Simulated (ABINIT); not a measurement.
# Lattice vibrations of Rh along high-symmetry lines

Rhodium (Rh, space group Fm3̄m, No. 225); a = 3.833 Å. The phonons were computed with PBE in ABINIT by linear response on a 6 × 6 × 6 mesh of wavevectors (a plane-wave cutoff of 1088 eV and 12 × 12 × 12 k-points), at the computed lattice constants. The density of states is smoothed a little.

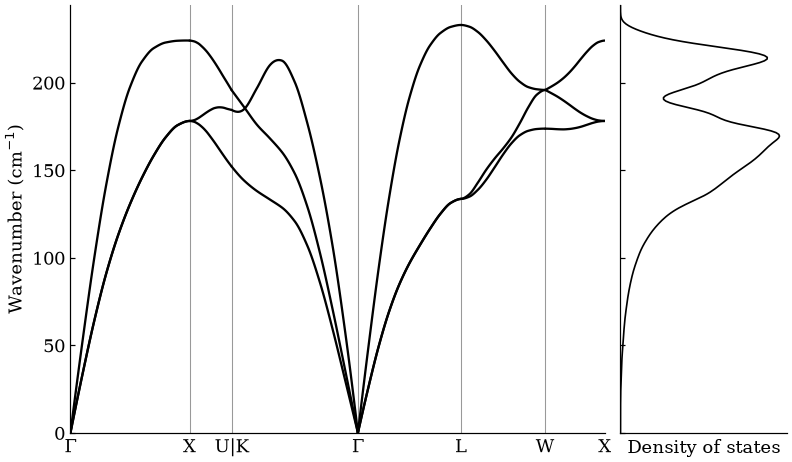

There is one atom in the primitive cell, so all three branches are acoustic. The top of the dispersion is 233 cm⁻¹, reached at L. Half of the modes lie below 168 cm⁻¹. Along Γ–X, for example, the two lowest branches coincide: they are the transverse acoustic pair, which reaches 178 cm⁻¹ at X. The slopes of the acoustic branches next to Γ give speeds of sound towards X of 3.8 km/s for the two transverse waves and 5.9 km/s for the longitudinal one.

Measured cost of this study's runs, whether or not they are used above (ABINIT, PBE, Rh, 1 atom, k-mesh 12×12×12, cutoff 40 Ha), on shared hosts:

| run | q-mesh | hardware | wall time |
| --- | --- | --- | --- |
| single point | – | 16 MPI ranks of Arm Neoverse V2 | 3.8 s |
| phonons by linear response | 6×6×6 | 16 MPI ranks of Arm Neoverse V2 | 31 min |
| phonon dispersion | 6×6×6 | 1 thread of Arm Neoverse V2 | 0.53 s |

Each time is that of one step. Some steps read the files of earlier runs, which need not all be listed here.
